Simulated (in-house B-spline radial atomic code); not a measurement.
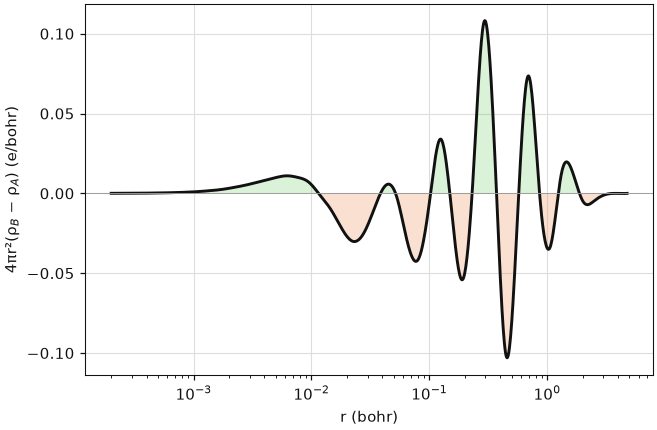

The Fm¹⁰⁺ ion in [Rn] 5f4 (high spin) was computed by two methods: B3LYP; HSE06. Both runs are non-relativistic, spin-polarised and spherical. Computed with an in-house B-spline radial code.

The plot shows the radial density of run B less that of run A; on the logarithmic r axis, areas aren't charges.

A is B3LYP and B is HSE06.

> Where does the charge move between the methods?

B holds 0.031 electrons more than A where the difference is positive (most at r = 0.30 bohr) and as many fewer where it is negative (most at r = 0.46 bohr), out of 90 electrons.

Cost: of two timed runs behind this, the shorter needed 0.9 s of wall time and the longer 2.8 s, on one thread (processor not recorded).
